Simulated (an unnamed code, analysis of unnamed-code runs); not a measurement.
## V_Na-I_F in NaF (Fm-3m), charge −2

How does the lattice of NaF (Fm-3m) respond to V_Na-I_F at charge −2, and which states lie at the filling edge? The model is a cell of 54 host atoms with 1 site emptied and 1 I put on a site of the host.

Main program and level: unnamed code; plane-wave PAW DFT, PBEsol; relaxation and single points of a defect supercell at fixed charge in a uniform background.

### Step 1. The structure

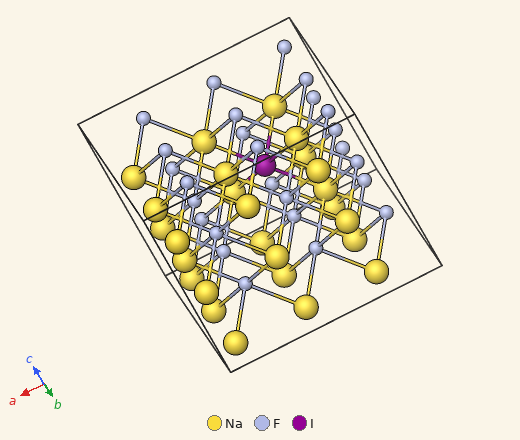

The cell as given, from a free direction (sodium yellow, fluorine light blue, iodine purple).

The cell holds 53 atoms: 26 Na, 26 F and 1 I. Cell: a = 9.817 Å, b = 9.817 Å, c = 9.817 Å, α = 60.0°, β = 60.0°, γ = 60.0°. It derives from NaF (space group Fm-3m). Nearest the centre at fractional (0.583, 0.583, 0.417): I28 at 1.16 Å, Na35 at 2.59 Å, Na47 at 2.59 Å, F32 at 2.59 Å, Na33 at 2.59 Å, Na45 at 2.59 Å, F44 at 2.59 Å, F34 at 2.59 Å. The cell carries charge −2.

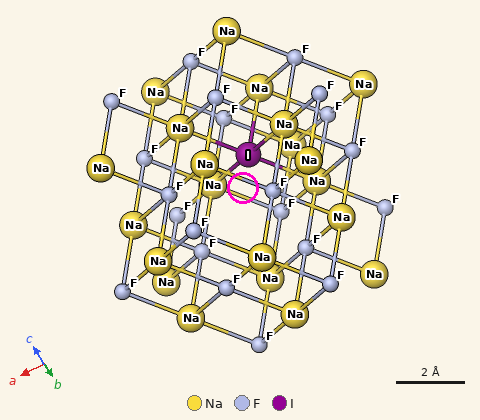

The atoms within 5 Å of the centre. A ring marks the centre wherever it is empty.

Screening for the image-charge correction: ε∞ = 1.89, ε0 = 5.29, from a response run on this crystal (DFPT, PBEsol) at that run's own cell.

The cell's shortest repeat is 9.8 Å.

The run is spin-polarised, with the moment locked to 1 μB.

### Step 2. Geometry, PBEsol

Each atom starts 0.05 Å or so off its site in a random direction: a symmetric start keeps its symmetry, and would miss off-centre moves and Jahn–Teller distortions. Forces are taken at the zone centre alone. The cell holds 2 electrons more than the neutral one, with a uniform background that keeps it neutral on the whole. The electron count is odd, so at least one spin is unpaired; this run locks the moment at 1 μB.

Input file qm2_M1.relax_smeared/input.yaml:

```yaml
crystal:
  lattice:
    - [0.0, 6.94172331, 6.94172331]
    - [6.94172331, 0.0, 6.94172331]
    - [6.94172331, 6.94172331, 0.0]
  atoms:
    - { symbol: Na, position: [0.0, 0.0, 0.0] }
    - { symbol: F, position: [0.16666667, 0.16666667, 0.16666667] }
    - { symbol: Na, position: [0.0, 0.0, 0.33333333] }
    - { symbol: F, position: [0.16666667, 0.16666667, 0.5] }
    - { symbol: Na, position: [0.0, 0.0, 0.66666667] }
    - { symbol: F, position: [0.16666667, 0.16666667, 0.83333333] }
    - { symbol: Na, position: [0.0, 0.33333333, 0.0] }
    - { symbol: F, position: [0.16666667, 0.5, 0.16666667] }
    - { symbol: Na, position: [0.0, 0.33333333, 0.33333333] }
    - { symbol: F, position: [0.16666667, 0.5, 0.5] }
    - { symbol: Na, position: [0.0, 0.33333333, 0.66666667] }
    - { symbol: F, position: [0.16666667, 0.5, 0.83333333] }
    - { symbol: Na, position: [0.0, 0.66666667, 0.0] }
    - { symbol: F, position: [0.16666667, 0.83333333, 0.16666667] }
    - { symbol: Na, position: [0.0, 0.66666667, 0.33333333] }
    - { symbol: F, position: [0.16666667, 0.83333333, 0.5] }
    - { symbol: Na, position: [0.0, 0.66666667, 0.66666667] }
    - { symbol: F, position: [0.16666667, 0.83333333, 0.83333333] }
    - { symbol: Na, position: [0.33333333, 0.0, 0.0] }
    - { symbol: F, position: [0.5, 0.16666667, 0.16666667] }
    - { symbol: Na, position: [0.33333333, 0.0, 0.33333333] }
    - { symbol: F, position: [0.5, 0.16666667, 0.5] }
    - { symbol: Na, position: [0.33333333, 0.0, 0.66666667] }
    - { symbol: F, position: [0.5, 0.16666667, 0.83333333] }
    - { symbol: Na, position: [0.33333333, 0.33333333, 0.0] }
    - { symbol: F, position: [0.5, 0.5, 0.16666667] }
    - { symbol: Na, position: [0.33333333, 0.33333333, 0.33333333] }
    - { symbol: I, position: [0.5, 0.5, 0.5] }
    - { symbol: Na, position: [0.33333333, 0.33333333, 0.66666667] }
    - { symbol: F, position: [0.5, 0.5, 0.83333333] }
    - { symbol: Na, position: [0.33333333, 0.66666667, 0.0] }
    - { symbol: F, position: [0.5, 0.83333333, 0.16666667] }
    - { symbol: Na, position: [0.33333333, 0.66666667, 0.33333333] }
    - { symbol: F, position: [0.5, 0.83333333, 0.5] }
    - { symbol: Na, position: [0.33333333, 0.66666667, 0.66666667] }
    - { symbol: F, position: [0.5, 0.83333333, 0.83333333] }
    - { symbol: Na, position: [0.66666667, 0.0, 0.0] }
    - { symbol: F, position: [0.83333333, 0.16666667, 0.16666667] }
    - { symbol: Na, position: [0.66666667, 0.0, 0.33333333] }
    - { symbol: F, position: [0.83333333, 0.16666667, 0.5] }
    - { symbol: Na, position: [0.66666667, 0.0, 0.66666667] }
    - { symbol: F, position: [0.83333333, 0.16666667, 0.83333333] }
    - { symbol: Na, position: [0.66666667, 0.33333333, 0.0] }
    - { symbol: F, position: [0.83333333, 0.5, 0.16666667] }
    - { symbol: Na, position: [0.66666667, 0.33333333, 0.33333333] }
    - { symbol: F, position: [0.83333333, 0.5, 0.5] }
    - { symbol: Na, position: [0.66666667, 0.33333333, 0.66666667] }
    - { symbol: F, position: [0.83333333, 0.5, 0.83333333] }
    - { symbol: Na, position: [0.66666667, 0.66666667, 0.0] }
    - { symbol: F, position: [0.83333333, 0.83333333, 0.16666667] }
    - { symbol: F, position: [0.83333333, 0.83333333, 0.5] }
    - { symbol: Na, position: [0.66666667, 0.66666667, 0.66666667] }
    - { symbol: F, position: [0.83333333, 0.83333333, 0.83333333] }
  host:
    repeats: [3, 3, 3]
    atoms:
      - { symbol: Na, position: [0.0, 0.0, 0.0] }
      - { symbol: F, position: [0.5, 0.5, 0.5] }
total_charge: -2
basis:
  ecutwfc: 420
  xc_grid: 2
hamiltonian:
  xc: pbesol
  pseudopotentials: { kind: paw, paw: { folder: soft_1 }, xc_functional: pbe }
kpoints:
  mp_grid: { grid: [1, 1, 1] }
magnetization:
  spin_polarized: true
  initial_magnetization: 1
  spin_locking: { lock_magnetization: hard }
scf:
  occupations: { method: fermi_dirac, width: 0.01 }
  max_iter: 100
output:
  forces: true
  charged_corrections:
    epsilon: 1.89
    static_epsilon: 5.29
    defect_position: [0.583333, 0.583333, 0.416667]
relax:
  f_tol: 0.01
  max_steps: 80
  random_displacement: { amplitude: 0.05, seed: 3799 }
checkpoint:
  write: "../qm2_M1.relax_smeared.run"
  compress: false
  write_wavefunctions: true
  write_every: 100000
```

Started as:

```
$ dft run input.yaml --threads 4 --pin off --max-ram 7536MiB --backend cpu --events-out ev --progress --plain --runs-dir out
```

Numbers of over 12 decimals in the logs are rounded to 6 here.

Output:

```text
[... repeated set-up lines and file paths are left out, and long positions are rounded to six places ...]
Engine: dft, aarch64-unknown-linux-gnu
Pseudopotentials: kind: paw
Pseudopotential: Na, paw, valence charge 9, recommended cutoff 420 eV (normal), soft_1/Na.paw
Pseudopotential: F, paw, valence charge 7, recommended cutoff 420 eV (normal), soft_1/F.paw
Pseudopotential: I, paw, valence charge 17, recommended cutoff 420 eV (normal), soft_1/I.paw
Functional definition: PBEsol
  exchange = pbesol_x
  correlation = pbesol_c
Crystal: 53 atoms, lattice volume = 669.009 Å³
Basis set: ecut = 420 eV, 13107 PW (Γ), exchange–correlation on 144×144×144 points (8 copies of the dense FFT grid, shifted against one another)
Bands: 271, of which v1, the nominal top of the filled ones, is band 218 counted from 1 (217 counted from 0)
Symmetry: 1 space group operations
k-points: 1
Non-local potential: Na, projectors of the file, l = 0: 3, l = 1: 2, l = 2: 1
Non-local potential: F, projectors of the file, l = 0: 2, l = 1: 2, l = 2: 1
Non-local potential: I, projectors of the file, l = 0: 2, l = 1: 2, l = 2: 2, l = 3: 1
PAW form: soft (Blöchl's): semilocal exchange-correlation on the pseudo side does not see the compensation charge
PAW frozen core: Na, regenerated for the run's functional, and the local potential with it (the file was generated under x = pbe(κ = 0.804, μ = 0.219515), c = pbe(β = 0.066725))
PAW frozen core: F, regenerated for the run's functional, and the local potential with it (the file was generated under x = pbe(κ = 0.804, μ = 0.219515), c = pbe(β = 0.066725))
PAW frozen core: I, regenerated for the run's functional, and the local potential with it (the file was generated under x = pbe(κ = 0.804, μ = 0.219515), c = pbe(β = 0.066725))
PAW one-centre angular grid: Na, 110 points (default); XC on 64 Gauss nodes
PAW one-centre angular grid: F, 110 points (default); XC on 64 Gauss nodes
PAW one-centre angular grid: I, 590 points (default); XC on 64 Gauss nodes
Initial density: superposition of atomic densities (chi_scale 0.1, normalization cell, long waves kept (reshape's long-wave potential 0.55 eV rms))
Starting moments: Σ|m| = 1 μB on 53 of 53 sites
Initial wavefunctions: pseudopotential atomic-orbital guess
Functional: x = pbesol(κ = 0.804, μ = 0.123457), c = pbesol(β = 0.046)
SCF iter   1: F=—  HF=-66743.322746 eV  |F-HF|=—  |Δ(HF+E_count)|=         —  Δρ=1.10e-1 (↑1.09e-1 ↓1.10e-1)  dr2=2.46e2  dr2_m=2.02e-2  M=1.000 μB ∫|m|=1.002 μB  β_m=0.30  ethr=3.10e-3  ⟨swp⟩=8.0  Hψ=2442  notcnv=0  defer=4
preconditioner: auto → Resta (q_TF=auto, 2.539 Å⁻¹)  ε∞=4.5  [insulator: Δε(μ)=1.351 eV  Ē_g=9.792 eV  σ=0.010 eV  W_gap=1.00  n_scr=168 (ndim 8)  ℏωp=18.3 eV  f_vac=0.005  D(μ)=0.00/eV (n_scr^D=0)  ε∞_Penn≈4.5]
spin=Collinear: Resta preconditioning applied to the charge; magnetization (m = ρ↑ − ρ↓) channel mixes plain (no charge-response kernel on spin).
SCF iter   2: F=—  HF=-66682.292721 eV  |F-HF|=—  |Δ(HF+E_count)|=    6.10e1  Δρ=4.17e-2 (↑4.06e-2 ↓4.17e-2)  dr2=4.52e1  dr2_m=1.17e-2  M=1.000 μB ∫|m|=1.008 μB  β_m=0.38  ethr=3.10e-3  ⟨swp⟩=3.0  Hψ=1023  notcnv=0  defer=94
SCF iter   3: F=—  HF=-66668.493892 eV  |F-HF|=—  |Δ(HF+E_count)|=    1.38e1  Δρ=1.69e-2 (↑1.60e-2 ↓1.69e-2)  dr2=9.25e0  dr2_m=3.28e-3  M=1.000 μB ∫|m|=1.020 μB  β_m=0.63  ethr=3.10e-3  ⟨swp⟩=3.5  Hψ=935  notcnv=0  defer=94
SCF iter   4: F=—  HF=-66665.262079 eV  |F-HF|=—  |Δ(HF+E_count)|=    3.23e0  Δρ=5.38e-3 (↑5.03e-3 ↓5.38e-3)  dr2=7.22e-1  dr2_m=6.20e-4  M=1.000 μB ∫|m|=1.036 μB  β_m=0.70  ethr=2.13e-3  ⟨swp⟩=3.0  Hψ=942  notcnv=0  defer=90
SCF iter   5: F=—  HF=-66665.157670 eV  |F-HF|=—  |Δ(HF+E_count)|=   1.04e-1  Δρ=2.22e-3 (↑2.19e-3 ↓2.22e-3)  dr2=1.04e-1  dr2_m=8.29e-5  M=1.000 μB ∫|m|=1.046 μB  β_m=0.71  ethr=1.66e-4  ⟨swp⟩=2.5  Hψ=820  notcnv=0  defer=90
SCF iter   6: F=—  HF=-66665.163613 eV  |F-HF|=—  |Δ(HF+E_count)|=   5.94e-3  Δρ=9.48e-4 (↑9.48e-4 ↓9.32e-4)  dr2=2.23e-2  dr2_m=1.39e-5  M=1.000 μB ∫|m|=1.049 μB  β_m=0.77  ethr=2.40e-5  ⟨swp⟩=3.0  Hψ=660  notcnv=0  defer=90
SCF iter   7: F=—  HF=-66665.167399 eV  |F-HF|=—  |Δ(HF+E_count)|=   3.79e-3  Δρ=1.66e-4 (↑1.66e-4 ↓1.64e-4)  dr2=1.50e-3  dr2_m=2.85e-7  M=1.000 μB ∫|m|=1.051 μB  β_m=0.89  ethr=5.13e-6  ⟨swp⟩=3.0  Hψ=825  notcnv=0  defer=90
SCF iter   8: F=—  HF=-66665.168869 eV  |F-HF|=—  |Δ(HF+E_count)|=   1.47e-3  Δρ=9.73e-5 (↑9.66e-5 ↓9.73e-5)  dr2=2.10e-4  dr2_m=4.54e-8  M=1.000 μB ∫|m|=1.051 μB  β_m=0.87  ethr=3.44e-7  ⟨swp⟩=3.0  Hψ=868  notcnv=0  defer=90
SCF iter   9: F=—  HF=-66665.168867 eV  |F-HF|=—  |Δ(HF+E_count)|=   1.53e-6  Δρ=6.28e-5 (↑6.28e-5 ↓6.24e-5)  dr2=6.72e-5  dr2_m=1.36e-8  M=1.000 μB ∫|m|=1.051 μB  β_m=0.76  ethr=4.83e-8  ⟨swp⟩=2.0  Hψ=835  notcnv=0  defer=90
SCF iter  10: F=—  HF=-66665.168859 eV  |F-HF|=—  |Δ(HF+E_count)|=   8.61e-6  Δρ=9.23e-6 (↑9.23e-6 ↓9.06e-6)  dr2=3.58e-6  dr2_m=3.15e-9  M=1.000 μB ∫|m|=1.051 μB  β_m=0.88  ethr=1.55e-8  ⟨swp⟩=2.0  Hψ=821  notcnv=0  defer=90
SCF iter  11: F=-66665.168862 eV  HF=-66665.168862 eV  |F-HF|=7.19e-8  |Δ(HF+E_count)|=   3.41e-6  Δρ=4.08e-6 (↑4.07e-6 ↓4.08e-6)  dr2=4.97e-7  dr2_m=1.86e-10  M=1.000 μB ∫|m|=1.051 μB  ethr=5.75e-10  ⟨swp⟩=4.0  Hψ=1500  notcnv=0
SCF 1 converged in 11 iterations: F = -66665.168862 eV  dr2 = 4.97e-7
  greatest PAW one-centre occupation: 1.000 electrons in one spin orbital (limit 2), on the Na atom at site 34 (counted from 0), in its partial waves of l = 1
relax step   1: F+E_penalty+E_count = -66665.16886232 eV  Δ(F+E_penalty+E_count) = +0.000e0 eV  max|allowed force component| = 4.813e0 eV/Å  Δτ_max = 0.0000 Å  (11 SCF iters, dr2 threshold 2.50e-6 eV, accepted)
[... the SCF cycles and remarks between the steps are left out from here to the last step ...]
relax step   2: F+E_penalty+E_count = -66668.29363370 eV  Δ(F+E_penalty+E_count) = -3.125e0 eV  max|allowed force component| = 1.890e0 eV/Å  Δτ_max = 0.1937 Å  (6 SCF iters, dr2 threshold 1.00e-4 eV, accepted)
relax step   3: F+E_penalty+E_count = -66669.52556625 eV  Δ(F+E_penalty+E_count) = -1.232e0 eV  max|allowed force component| = 7.928e-1 eV/Å  Δτ_max = 0.1949 Å  (6 SCF iters, dr2 threshold 1.00e-4 eV, accepted)
relax step   4: F+E_penalty+E_count = -66669.84777009 eV  Δ(F+E_penalty+E_count) = -3.222e-1 eV  max|allowed force component| = 3.479e-1 eV/Å  Δτ_max = 0.1970 Å  (6 SCF iters, dr2 threshold 9.69e-5 eV, accepted)
relax step   5: F+E_penalty+E_count = -66670.01722700 eV  Δ(F+E_penalty+E_count) = -1.695e-1 eV  max|allowed force component| = 2.273e-1 eV/Å  Δτ_max = 0.2000 Å  (6 SCF iters, dr2 threshold 2.13e-5 eV, accepted)
relax step   6: F+E_penalty+E_count = -66670.06947506 eV  Δ(F+E_penalty+E_count) = -5.225e-2 eV  max|allowed force component| = 4.595e-2 eV/Å  Δτ_max = 0.2000 Å  (6 SCF iters, dr2 threshold 9.96e-6 eV, accepted)
relax step   7: F+E_penalty+E_count = -66670.07225341 eV  Δ(F+E_penalty+E_count) = -2.778e-3 eV  max|allowed force component| = 4.199e-3 eV/Å  Δτ_max = 0.0154 Å  (6 SCF iters, dr2 threshold 1.32e-7 eV, accepted)
iter 1 solved again at ethr=1.53e-11 eV; its pass at ethr=3.10e-3 eV (dr2=6.64e-8 eV) is discarded
SCF iter   1: F=—  HF=-66670.072253 eV  |F-HF|=—  |Δ(HF+E_count)|=         —  Δρ=2.01e-6 (↑1.97e-6 ↓2.01e-6)  dr2=6.66e-8  dr2_m=3.94e-11  M=1.000 μB ∫|m|=1.043 μB  β_m=0.30  ethr=1.53e-11  ⟨swp⟩=1.0  Hψ=1506  notcnv=0  defer=90
SCF iter   2: F=-66670.072253 eV  HF=-66670.072253 eV  |F-HF|=1.61e-8  |Δ(HF+E_count)|=   8.85e-9  Δρ=1.40e-6 (↑1.37e-6 ↓1.40e-6)  dr2=3.43e-8  dr2_m=2.34e-11  M=1.000 μB ∫|m|=1.043 μB  ethr=1.53e-11  ⟨swp⟩=3.0  Hψ=987  notcnv=0
SCF 8 converged in 2 iterations: F = -66670.072253 eV  dr2 = 3.43e-8
relax step   8: F+E_penalty+E_count = -66670.07225342 eV  Δ(F+E_penalty+E_count) = -7.931e-9 eV  max|allowed force component| = 4.208e-3 eV/Å  Δτ_max = 0.0000 Å  (2 SCF iters, accepted)
NSCF: frozen V_eff on 1 k-points
the band table was solved once a step of the walk had ended and its energy, with any forces and stress, was formed, with the checks that follow a solve (1961 applications of the Hamiltonian). They found nothing against the state; [...]
SCF converged after 2 iterations
Magnetization: 1.0000 μB (218.0000 up, 217.0000 down)
Absolute magnetization: 1.0491 μB (∫|ρ↑−ρ↓|, with the PAW one-centre terms)
Spin contamination: 0.0005 ħ² per cell (⟨S²⟩ above its minimum at these occupations)
Per-site moments (μB) at R_I (Å): [(0.00449858, 0.909960), (0.00148618, 0.948284), (0.00596397, 0.937340), [... 50 left out ...]
Free energy (F): -66670.072253 eV
Harris-Foulkes:  -66670.072253 eV  (|F-HF|=1.61e-8)
Internal energy: -66670.072253 eV  (E = F + TS)
E sigma→0 (E₀):  -66670.072253 eV
Fermi energy:    7.395783 (↑ 8.618169, ↓ 5.418656) eV
--- Per-component energies (eV) ---
  E_band       = -6362.459957
  E_kinetic    = 8307.319901
  E_local      = -49967.886031  (includes V_loc(G=0)·N_el)
  E_nonlocal   = 9653.824871
  E_hartree    = 17171.951130
  E_xc         = -3074.557693
  E_vxc        = -3944.409833  (∫ρ·V_xc dr)
  E_paw        = -17226.023864  (= ΣΔE_a)
  E_vpaw       = -4755.226878  (= ΣTr[D̂ρ^β])
  E_aug_tail   = 0.017096  (compensation charges beyond the density's cutoff)
  E_ewald      = -31537.655348
  E_core_change = 2.937684  (= ΣΔE_core)
  E_smearing   = -0.000000  (= −TS)
  E_closure    = 0.000000  (closes the sum)
  E_deformation_potential = -26.186877  (in the stress; not in F)
  Σ components = -66670.072253   (vs F -66670.072253, Δ=0.00e0)
--- Forces (eV/Å), atoms counted from 1 ---
  atom   1  Na     0.00000428     0.00010077    -0.00038929
  atom   2  F      0.00001954    -0.00012661    -0.00033952
  [... 25 atoms left out ...]
  atom  28  I      0.00061194    -0.00005418     0.00329932
  atom  29  Na    -0.00002060    -0.00005426    -0.00420983
  [... 2 atoms left out ...]
  atom  32  F      0.00009034     0.00307096    -0.00068825
  atom  33  Na    -0.00002251    -0.00226054     0.00098607
  atom  34  F     -0.00321067     0.00023144    -0.00127843
  atom  35  Na     0.00216756     0.00036132     0.00114937
  [... 8 atoms left out ...]
  atom  44  F      0.00294115    -0.00002012    -0.00072699
  atom  45  Na    -0.00226862     0.00019801     0.00101584
  atom  46  F      0.00018982    -0.00322094    -0.00122719
  atom  47  Na    -0.00001922     0.00208224     0.00143786
  [... 6 atoms left out ...]
  max |Σ_I F_I| component: 1.07e-4 eV/Å
--- Charged-cell corrections in eV (Makov–Payne, q = -2.000 e, ε = 5.290) ---
  F (periodic)     = -66670.072253  (uncorrected; the corrections below are reported, never added to it)
  E_corr1          = +1.797857  (monopole, q²α_M/2εL)
  F Makov-Payne    = -66668.274397  (F + E_corr1; no measured alignment; for a localised charge, not one spread in a band: unchecked)
  no potential alignment in this run, which stands beside a crystal: run the host's input off dft write-host-input, and read the two finished runs by dft place-levels (neither reads a slab, a wire or a sheet, whose cell leaves a vacuum)
--- Band table (eV) ---
  k-point 0 ↑: bands = ["-45.9346", "-45.7217", "-45.7187", "-45.7182", [... 263 left out ...] "15.0842", "15.2359", "15.7769", "15.7770"]
  k-point 0 ↓: bands = ["-45.9283", "-45.7166", "-45.7134", "-45.7132", [... 263 left out ...] "15.2291", "15.3646", "15.8579", "15.8581"]
--- Relaxed structure (8 steps of the walk, 8 accepted, 0 SCFs on fresh bases) ---
  F+E_penalty+E_count = -66670.07225342 eV   max|allowed force component| = 4.208e-3 eV/Å
  atoms:
    - { symbol: Na, position: [-0.003039, -0.003206, 0.002809] }
    - { symbol: F, position: [0.164399, 0.164230, 0.168218] }
    [... 25 atoms left out ...]
    - { symbol: I, position: [0.568680, 0.568490, 0.431110] }
    - { symbol: Na, position: [0.341275, 0.341111, 0.658503] }
    [... 2 atoms left out ...]
    - { symbol: F, position: [0.477430, 0.860618, 0.138986] }
    - { symbol: Na, position: [0.311202, 0.684655, 0.314959] }
    - { symbol: F, position: [0.477438, 0.860667, 0.522293] }
    - { symbol: Na, position: [0.311174, 0.684672, 0.688554] }
    [... 8 atoms left out ...]
    - { symbol: F, position: [0.860791, 0.477271, 0.138977] }
    - { symbol: Na, position: [0.684810, 0.311041, 0.314944] }
    - { symbol: F, position: [0.860824, 0.477280, 0.522314] }
    - { symbol: Na, position: [0.684805, 0.311013, 0.688591] }
    [... 6 atoms left out ...]
```

Elapsed: 49 s, on 4 threads of Arm Neoverse V2, shared host; peak memory 1.4 GiB; 3.2 min of CPU time.

Step by step:

```tsv
step	energy less that of the first step (eV)	largest force component (eV/Å)
1	0.0000	4.8133
2	-3.1248	1.8897
3	-4.3567	0.7928
4	-4.6789	0.3479
5	-4.8484	0.2273
6	-4.9006	0.0460
7	-4.9034	0.0042
8	-4.9034	0.0042
```

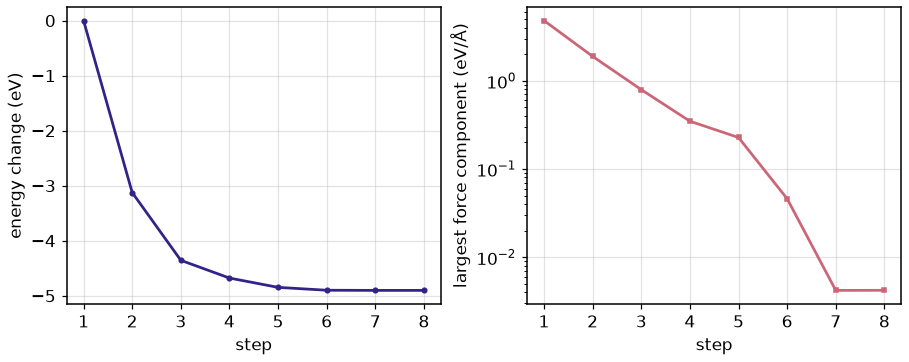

Energy and largest force along the relaxation.

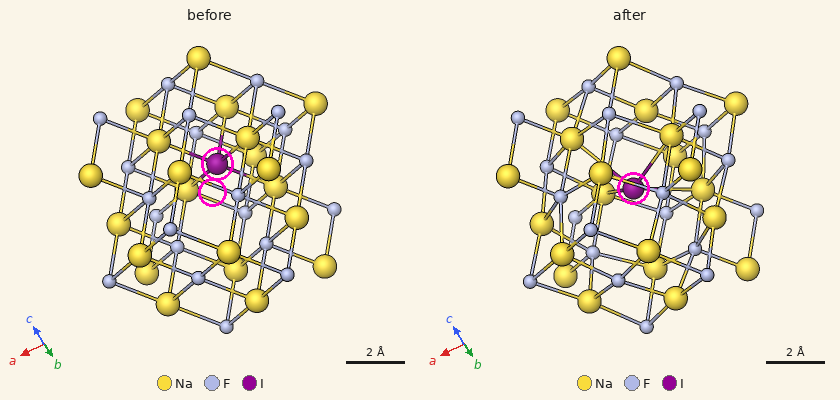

Before and after: the atoms that start within 5 Å of the centre. I28, which moves most, is ringed if it is among them. A ring with no atom in it marks the empty centre.

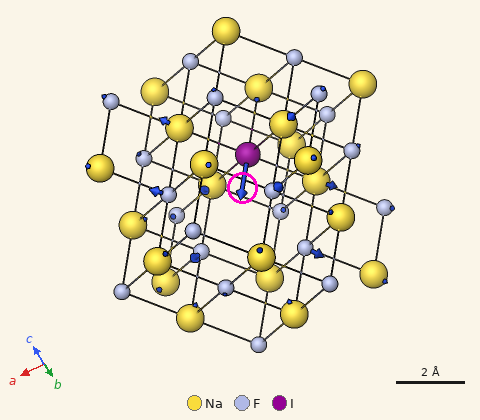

Displacements in the relaxation from the typed sites near the centre, exaggerated, the mean shift taken out; the longest in the cell stands for 0.95 Å. A ring marks the centre wherever it is empty.

The atoms that moved most (Å, from the sites as typed, ahead of the random displacement, the mean shift of all atoms taken out):

```tsv
atom	dx	dy	dz	length
I28	0.000	0.000	0.955	0.955
F46	0.000	0.347	0.036	0.349
F44	-0.347	0.000	0.036	0.349
F34	0.347	0.000	0.036	0.349
F32	0.000	-0.347	0.035	0.349
Na47	0.000	0.280	-0.026	0.281
Na45	-0.280	0.000	-0.026	0.281
Na35	0.280	0.000	-0.026	0.281
```

The largest force component ends at 0.0042 eV/Å, within the tolerance of 0.01 eV/Å. The energy fell by 4.90 eV, counted from the randomly displaced start.

The atoms nearest to the centre after the run:

```tsv
atom	distance (Å)
I28	0.205
Na35	2.849
Na47	2.850
Na33	2.853
Na45	2.854
F34	2.913
F46	2.914
F32	2.916
F44	2.918
```

(Continued in part 2 of 2.)

[Logs are printed without paths, hosts, clocks, repeated set-up lines and the standing remarks that a program may print on its own settings, such as how far it seeks lower states.]

[Hosts, paths, dates, database ids (printed as entryN), source tags and the programs' standing remarks are cut or masked in the printed files.]

[A defect's name tells the site on which it was built; relaxed atoms can leave that site.]

[For some hosts the program warned that the k-mesh of the response run may be too coarse for force constants and the static dielectric constant; such warnings are not shown here.]
